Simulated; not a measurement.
## F_O in SnO2 (P4_2/mnm): charge-transition levels and formation energies

Aim: at which Fermi levels does F_O in SnO2 (P4_2/mnm) change its charge? The model is a cell of 72 host atoms with 1 O taken out and 1 F put in.

Method: place-levels on r2SCAN runs: charge-transition levels and formation energies with image-charge correction and potential alignment at the atomic sites; PAW set soft_1.

The experiments to compare with:

For SnO2, rutile (undoped SnO2, value from earlier experiment), “Tunable Transparent Conductors Based on SnO2: Theoretical and Experimental Studies of Codoping” (2024, pmc:11656248) quotes earlier work: band gap (band gap of undoped SnO2, quoted experimental value) about 3.6 eV [Literature value quoted in passing in the theory part as a benchmark; sample form …].

Report form: the programs' logs are mostly left out.

In doubt: warnings of the run leave room for a lower electronic state (in some of the runs), so energies may not be the lowest and differences between runs may mislead.

## Step 1: Set-up

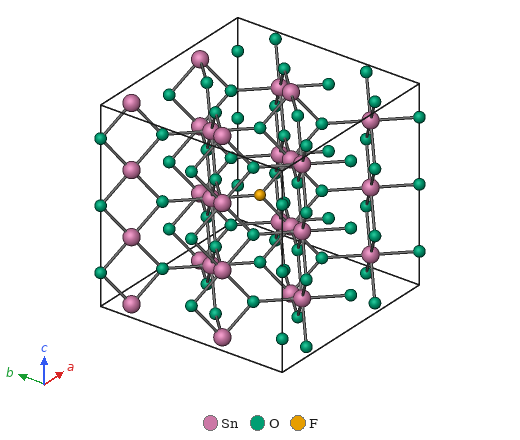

The starting structure, seen from a free direction (tin pink, oxygen teal, fluorine orange). Bonds to atoms that aren't drawn are left out. Some periodic images of atoms are drawn too.

The cell holds 72 atoms: 24 Sn, 47 O and 1 F. Its edges and angles: a = 9.516 Å, b = 9.516 Å, c = 9.602 Å, α = 90.0°, β = 90.0°, γ = 90.0°. It derives from SnO2 (space group P4_2/mnm). Nearest the centre at fractional (0.403, 0.597, 0.500): F28 at 0.00 Å, Sn25 at 2.06 Å, Sn62 at 2.07 Å, Sn68 at 2.07 Å, O45 at 2.61 Å, O65 at 2.92 Å, O71 at 2.92 Å, O30 at 2.92 Å.

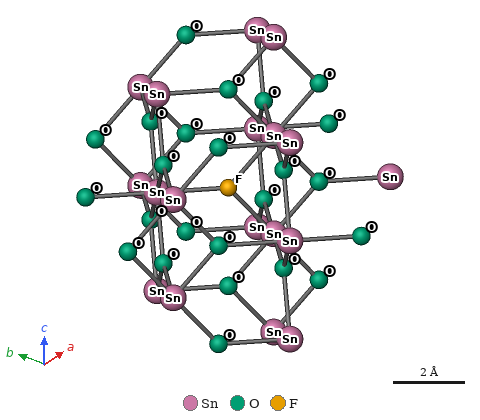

The atoms within 5 Å of the centre.

Screening for the image-charge correction: ε∞ = (4.60, 4.60, 4.91), ε0 = (13.48, 13.48, 10.42), from a response run on this crystal (DFPT, PBEsol) at that run's own cell.

The cell's shortest repeat is 9.5 Å.

## Step 2: What was run first

Levels follow from differences of total energies between charge states, each relaxed by itself.

Each atom starts 0.05 Å or so off its site in a random direction: a symmetric start keeps its symmetry, and would miss off-centre moves and Jahn–Teller distortions. Forces are taken at one point at (¼, ¼, ¼). The cell holds 1 electron more than the neutral one, with a uniform background that keeps it neutral on the whole.

The sampling was tested on the host first: at the k-points planned (1x1x1 shifted 0.25 0.25 0.25) its energy lies 0.000 eV an atom from the dense-mesh value, under the bound of 0.02 eV set for this test; that bounds the host's error, not the defect's.

One of the inputs; charge, spin and start change from state to state.

The input, qm1.relax/input.yaml:

```yaml
crystal:
  lattice:
    - [9.51550307, 0.0, 0.0]
    - [0.0, 9.51550307, 0.0]
    - [0.0, 0.0, 9.60204439]
  atoms:
    - { symbol: Sn, position: [0.25, 0.25, 0.16666667] }
    - { symbol: Sn, position: [0.0, 0.0, 0.0] }
[... 4 atom lines left out ...]
    - { symbol: Sn, position: [0.25, 0.25, 0.5] }
[... 1 atom line left out ...]
    - { symbol: O, position: [0.09702862, 0.40297138, 0.5] }
[... 2 atom lines left out ...]
    - { symbol: O, position: [0.34702862, 0.34702862, 0.33333333] }
[... 5 atom lines left out ...]
    - { symbol: O, position: [0.34702862, 0.34702862, 0.66666667] }
    - { symbol: Sn, position: [0.25, 0.75, 0.16666667] }
[... 2 atom lines left out ...]
    - { symbol: O, position: [0.40297138, 0.59702862, 0.16666667] }
[... 2 atom lines left out ...]
    - { symbol: Sn, position: [0.25, 0.75, 0.5] }
[... 2 atom lines left out ...]
    - { symbol: F, position: [0.40297138, 0.59702862, 0.5] }
    - { symbol: O, position: [0.15297138, 0.65297138, 0.33333333] }
    - { symbol: O, position: [0.34702862, 0.84702862, 0.33333333] }
[... 3 atom lines left out ...]
    - { symbol: O, position: [0.40297138, 0.59702862, 0.83333333] }
    - { symbol: O, position: [0.15297138, 0.65297138, 0.66666667] }
    - { symbol: O, position: [0.34702862, 0.84702862, 0.66666667] }
[... 8 atom lines left out ...]
    - { symbol: O, position: [0.59702862, 0.40297138, 0.5] }
[... 15 atom lines left out ...]
    - { symbol: Sn, position: [0.75, 0.75, 0.5] }
    - { symbol: Sn, position: [0.5, 0.5, 0.33333333] }
    - { symbol: O, position: [0.59702862, 0.90297138, 0.5] }
[... 1 atom line left out ...]
    - { symbol: O, position: [0.65297138, 0.65297138, 0.33333333] }
[... 2 atom lines left out ...]
    - { symbol: Sn, position: [0.5, 0.5, 0.66666667] }
[... 2 atom lines left out ...]
    - { symbol: O, position: [0.65297138, 0.65297138, 0.66666667] }
    - { symbol: O, position: [0.84702862, 0.84702862, 0.66666667] }
  host:
    repeats: [2, 2, 3]
    atoms:
      - { symbol: Sn, position: [0.5, 0.5, 0.5] }
      - { symbol: Sn, position: [0.0, 0.0, 0.0] }
      - { symbol: O, position: [0.19405723, 0.80594277, 0.5] }
      - { symbol: O, position: [0.80594277, 0.19405723, 0.5] }
      - { symbol: O, position: [0.30594277, 0.30594277, 0.0] }
      - { symbol: O, position: [0.69405723, 0.69405723, 0.0] }
total_charge: -1
basis:
  ecutwfc: 500
  xc_grid: 2
hamiltonian:
  xc: r2scan
  pseudopotentials: { kind: paw, paw: { folder: soft_1 } }
kpoints:
  mp_grid: { grid: [1, 1, 1], shift: [0.25, 0.25, 0.25] }
scf:
  occupations: { method: fixed }
  max_iter: 60
output:
  forces: true
  charged_corrections:
    epsilon: [4.6, 4.6, 4.91]
    static_epsilon: [13.48, 13.48, 10.42]
    defect_position: [0.402971, 0.597029, 0.5]
relax:
  f_tol: 0.02
  max_steps: 80
  random_displacement: { amplitude: 0.05, seed: 5351 }
checkpoint:
  write: "../qm1.relax.run"
  compress: false
  write_wavefunctions: true
  write_every: 100000
```

Command:

```sh
$ dft run input.yaml --threads 4 --pin off --max-ram 15073MiB --backend cpu --events-out ev --progress --plain --runs-dir out
```

The relaxed structure is kept and the sampling changed to a 2×2×2 shifted mesh.

The run of this state that the levels use, under r2SCAN:

The input, qm1.point/input.yaml:

```yaml
crystal:
  checkpoint: "../qm1.relax.run"
  host: checkpoint
total_charge: -1
basis:
  ecutwfc: 500
  xc_grid: 2
hamiltonian:
  xc: r2scan
  pseudopotentials: { kind: paw, paw: { folder: soft_1 } }
kpoints:
  mp_grid: { grid: [2, 2, 2], shift: [0.5, 0.5, 0.5] }
scf:
  occupations: { method: fermi_dirac, width: 0.01 }
  max_iter: 60
output:
  forces: true
  eigenvalues: true
  charged_corrections:
    epsilon: [4.6, 4.6, 4.91]
    static_epsilon: [13.48, 13.48, 10.42]
    defect_position: [0.402971, 0.597029, 0.5]
  eigenstates: { localisation: true }
  populations: true
  band_densities: [{ bands: [v1, v1] }, { bands: [c1, c1] }]
  write_density: true
  write_potential: true
  volumetric_format: npy
checkpoint:
  read: "../qm1.relax.run"
  write: "../qm1.point.run"
  compress: false
  write_wavefunctions: false
  write_every: 100000
```

Relaxations under r2SCAN at one point at (¼, ¼, ¼); times on 4 threads of Arm Neoverse V2, shared host:

| charge | moment (μB) | occupations | outcome | steps | largest displacement against the far atoms (Å) | time |
| --- | --- | --- | --- | --- | --- | --- |
| −1 | 0 | fixed | converged | 5 | 0.14 | 2.4 min |
| 0 | 1 | fixed | converged | 5 | 0.14 | 5.2 min |
| +1 | 0 | fixed | converged | 6 | 0.14 | 2.7 min |

Single points under r2SCAN at a 2×2×2 shifted mesh; times on 4 threads of Arm Neoverse V2, shared host:

| charge | moment (μB) | occupations | outcome | time |
| --- | --- | --- | --- | --- |
| −1 | 0 | fermi-dirac | converged | 3 min |
| 0 | 1 | fermi-dirac | converged | 6 min |
| +1 | 0 | fermi-dirac | converged | 2.5 min |

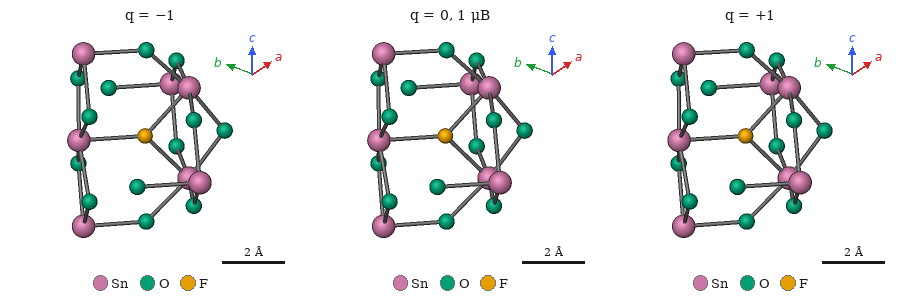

The structures near the centre after relaxation with r2SCAN, by charge.

Distances (Å) from F28 to the nearest atoms after relaxation with r2SCAN:

| charge | moment (μB) | 1. | 2. | 3. | 4. | 5. | 6. |
| --- | --- | --- | --- | --- | --- | --- | --- |
| −1 | 0 | Sn 2.17 | Sn 2.21 | Sn 2.21 | O 2.61 | O 2.86 | O 2.86 |
| 0 | 1 | Sn 2.18 | Sn 2.20 | Sn 2.20 | O 2.60 | O 2.86 | O 2.86 |
| +1 | 0 | Sn 2.18 | Sn 2.20 | Sn 2.20 | O 2.59 | O 2.86 | O 2.86 |

## Step 3: Placing the levels, r2SCAN

A charged cell interacts with its images and the background, and its potential has another zero than the host's. place-levels removes the first by a point-charge model, screened by the static dielectric constant since the ions have relaxed around the charge, and the second by comparing potentials at atoms far from the defect.

The host is a run of the defect-free crystal in the same cutoffs, grids and k-points, so that basis and sampling errors cancel in part in the differences. The host is run in a cell of 6 atoms on a matching mesh. Its band edges are searched through the zone by a band path, so the gap is smaller than, or equal to, that on the mesh. Chemical potentials are energies per atom of O (O2 molecule) and F (F2 molecule), run with the same functional and cutoff.

The input, levels.point.yaml:

```yaml
host:
  run: host.point.run
states: [qm1.point.run, q0_M1.point.run, qp1.point.run]
geometry_from:
  qm1.point.run: qm1.relax.run
  q0_M1.point.run: q0_M1.relax.run
  qp1.point.run: qp1.relax.run
  host.point.run: host.relax.run
chemical_potentials:
  O:
    energy: -565.989614
    dataset: <sha256 of the dataset>
  F:
    energy: -806.862156
    dataset: "<sha256 of the dataset>"
epsilon: [4.6, 4.6, 4.91]
static_epsilon: [13.48, 13.48, 10.42]
vertical:
  - { from: qm1.point.run, to: qm1.point_neutral.run }
  - { from: qp1.point.run, to: qp1.point_neutral.run }
```

Command:

```sh
$ dft place-levels levels.point.yaml -- --threads 4 --pin off --max-ram 15073MiB
```

Wall time 0.34 s (4 threads of Arm Neoverse V2, shared host).

Levels between the charges placed, in eV above the valence top:

|  | gap (eV) | (+1/0) | (0/−1) |
| --- | --- | --- | --- |
| r2SCAN | 1.80 | 1.81 | 1.80 |

Corrections by state:

| charge | moment (μB) | image terms and alignment (eV) | band filling (eV) | ε used | over the lowest of its charge, as the program ranks them, band filling apart (eV) |
| --- | --- | --- | --- | --- | --- |
| +1 | 0.0 | 0.153 | - | principal values (10.42, 13.48, 13.48) | 0.000 |
| 0 | 1.0 | 0.000 | -0.806 | - | 0.000 |
| −1 | 0.0 | 0.024 | -1.824 | principal values (10.42, 13.48, 13.48) | 0.000 |

The charged structures listed were also run neutral, and place-levels reads from each pair, by the potential or the spins, how wide the charge is by which they differ; that can be the carrier of either run.

| charge | rms radius (Å) | spread where it is widest against the cell (Å) | wide from (Å) | reading |
| --- | --- | --- | --- | --- |
| +1 | 6.5 | 3.95 | 1.66 | wide |
| −1 | 6.5 | 3.95 | 1.66 | wide |

The neutral runs of these pairs need not share the spin of the lowest neutral state, and very wide values only mean spread over the cell.

From the program's caveats on the states, each cut to its opening words:

- charge +1, −1: it parts from the run at its places by a charge that spreads by about 3.9 Å along one vector (1.7 Å or more is wide), by its potential at epsilon [4.6, 4.6, [...]
- charge +1, 0 (1 μB), −1: its displacements don't fall off away from the defect: farther atoms stand 0.027 Å off the host's places
- charge 0 (1 μB): a band-filling correction moves a carrier to the host's band edge, which changes its energy by -0.806 eV
- charge 0 (1 μB): flagged: stability check not made
- charge −1: a band-filling correction moves a carrier to the host's band edge, which changes its energy by -1.824 eV

The host's formation energy from the elements is -1.867 eV per atom; it sets how far the chemical potentials can move.

Limit set by the element alone; other compounds of these elements are not counted. Chemical potentials from the elements' reference states: O 0.00 eV, Sn -5.60 eV, F 0.00 eV. Formation energy by charge state (O-rich; gap 1.80 eV):

| charge | at valence top (eV) | at conduction bottom (eV) | correction included (eV) |
| --- | --- | --- | --- |
| +1 | -2.37 | -0.57 | 0.15 |
| 0 | -0.56 | -0.56 | -0.81 |
| −1 | 1.24 | -0.56 | -1.80 |

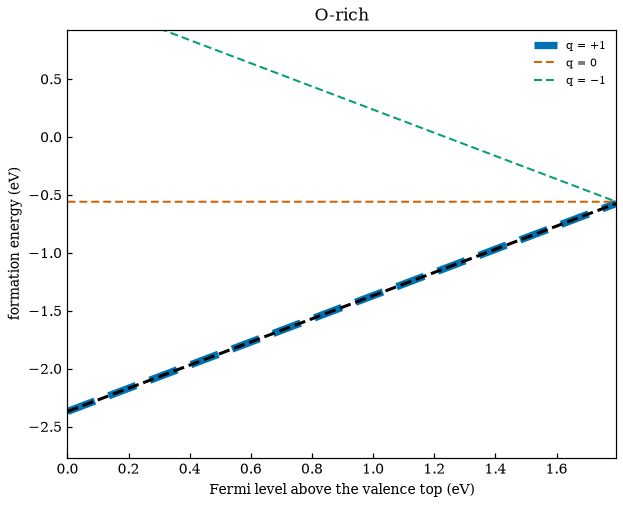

Formation energy against Fermi level; the thick line follows the lowest charge state.

Limit set by the element alone; other compounds of these elements are not counted. Chemical potentials from the elements' reference states: Sn 0.00 eV, O -2.80 eV, F 0.00 eV. Formation energies (Sn-rich), with the Fermi level at the valence top and at the conduction bottom (gap 1.80 eV):

| charge | at valence top (eV) | at conduction bottom (eV) | correction included (eV) |
| --- | --- | --- | --- |
| +1 | -5.17 | -3.37 | 0.15 |
| 0 | -3.36 | -3.36 | -0.81 |
| −1 | -1.56 | -3.36 | -1.80 |

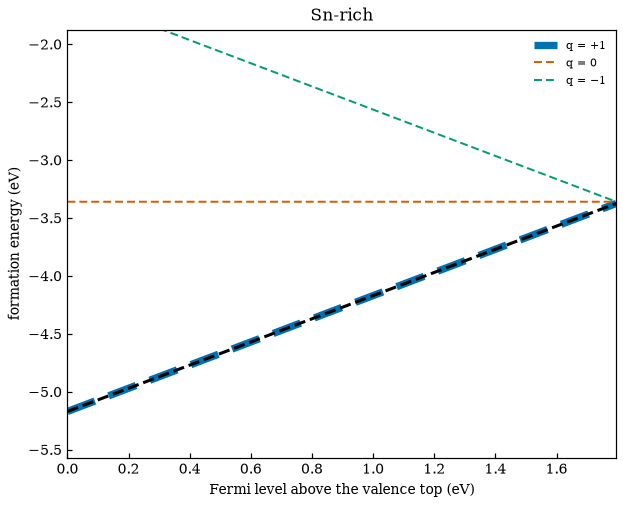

Formation energy against Fermi level; the thick line follows the lowest charge state.

The charge transition levels (eV, zero at the valence-band top of the host):

|  | conduction bottom | valence top |
| --- | --- | --- |
| F_O | 1.80 | 0.00 |

|  | level | energy (eV) |
| --- | --- | --- |
| F_O | (+1/−1) | 1.80 |

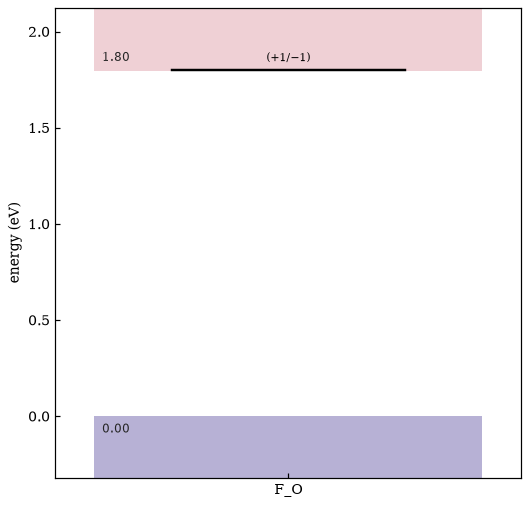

Charge transition levels. Shaded: valence and conduction bands.

## Step 4: Effect of the sampling

The relaxations' own energies give the levels at their sampling, for comparison.

The input, levels.relax_mesh.yaml:

```yaml
host:
  run: host.relax.run
states: [qm1.relax.run, q0_M1.relax.run, qp1.relax.run]
chemical_potentials:
  O:
    energy: -565.989614
    dataset: <sha256 of the dataset>
  F:
    energy: -806.862156
    dataset: "<sha256 of the dataset>"
```

Command:

```sh
$ dft place-levels levels.relax_mesh.yaml -- --threads 4 --pin off --max-ram 15073MiB
```

Wall time 0.12 s (4 threads).

Levels between neighbouring charges, in eV above the valence top:

|  | gap (eV) | (+1/0) | (0/−1) |
| --- | --- | --- | --- |
| one point at (¼, ¼, ¼) | 1.80 | 1.81 | 1.80 |
| a 2×2×2 shifted mesh | 1.80 | 1.81 | 1.80 |

Going from one point at (¼, ¼, ¼) to a 2×2×2 shifted mesh moves formation energies against the elements by up to 0.00 eV; band-filling terms, which differ between samplings, are in these energies.

## Step 5: Results

```yaml
gap_of_the_host: 1.80 eV (r2SCAN)
level_plus_1_over_0: 1.81 eV above the valence top, past the conduction bottom, not a change between lowest states (2.62 eV above the valence top without the band-filling term)
level_0_minus_1: 1.80 eV above the valence top, at the conduction bottom, not a change between lowest states (2.81 eV above the valence top without the band-filling term)
lowest_of_the_charges_placed_just_above_the_valence_top_0p02_ev: +1
lowest_of_the_charges_placed_just_below_the_conduction_bottom_0p02_ev: +1
lowest_formation_energy_at_mid_gap_of_the_charges_run_o_rich: -1.47 eV
lowest_formation_energy_at_mid_gap_of_the_charges_run_sn_rich: -4.27 eV
```

In words: Of the charges placed (−1, 0 and +1), +1 is the lowest from 0.02 eV above the valence top to 0.02 eV below the conduction bottom, a gap of 1.80 eV. Charges above +1 were not placed, so these runs say nothing of levels that involve them. States placed: +1 at 0 μB; 0 at 1 μB; −1 at 0 μB. Other spin states or structures, where not listed, weren't placed. The program finds carriers beyond a band edge of the host and adds a band-filling term at charge −1 (-1.82 eV) and 0 (-0.81 eV); steps to such a charge show no bound level, and a defect level inside a band would be read the same way. F is taken at its element; compounds, which aren't counted here, bound the chemical potentials and would shift these formation energies. The lowest formation energy (O-rich and Sn-rich) is negative across the gap, so the defect would form by itself: these chemical potentials lie beyond what competing compounds allow, or the host is unstable against it. Going from one point at (¼, ¼, ¼) to a 2×2×2 shifted mesh moves formation energies against the elements by up to 0.00 eV; band-filling terms, which differ between samplings, are in these energies. Limits: r2SCAN makes the gap too small and tends to spread out bound carriers; where a gas molecule sets a chemical potential or the host's formation energy, its binding is uncorrected; spin–orbit coupling, which can matter with heavy atoms, is left out.

Calculation against experiment:

| quantity | measured | r2SCAN |
| --- | --- | --- |
| band gap (least gap of the host) (eV) | 3.6 | 1.80 (-1.80 eV) |

Measured values from pmc:11656248 (2024).

Verdict: The band gap is off by -1.80 eV. Local and semilocal functionals usually give gaps below the measured ones. Spin-orbit coupling, left out here, can change the gap with such heavy elements. Zero-point and thermal motion shift the measured gap.

[Logs are printed without paths, hosts, clocks, repeated set-up lines and the standing remarks that a program may print on its own settings, such as how far it seeks lower states.]

[Hosts, paths, dates, database ids (printed as entryN), source tags and the programs' standing remarks are cut or masked in the printed files.]

[Where a table of states has a column of steps, it counts the stored structures, which are thinned; the runs took as many ionic steps or more.]

[A defect's name tells the site on which it was built; relaxed atoms can leave that site.]

[For some hosts the program warned that the k-mesh of the response run may be too coarse for force constants and the static dielectric constant; such warnings are not shown here.]
